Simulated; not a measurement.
# Atoms in GdN

GdN, cubic, space group Fm3̄m (No. 225), a = 4.877 Å. Cell and atoms were relaxed with PBEsol with D3(BJ) dispersion.

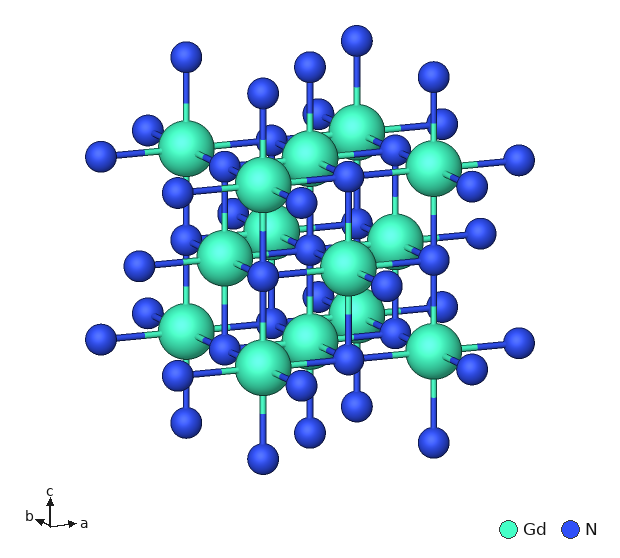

Atoms beyond the cell are drawn where they complete the neighbours of those inside.

**By how many N atoms is Gd surrounded, and in which shape?** Six N, at the corners of a regular octahedron, 2.44 Å away.

**And seen from N: to which atoms is it bound?** To six Gd.

**Which formula do these two numbers give?** Each Gd has 6 bonds to N and each N has 6 to Gd, so there is 6/6 = 1 N for each Gd: GdN.

Run time: 9.7 s on 4 threads of Arm Neoverse V2, shared host (cell relaxation, PBEsol+D3(BJ), spin-polarised, GdN, 2 atoms, k-mesh 12×12×12, cutoff 420 eV).
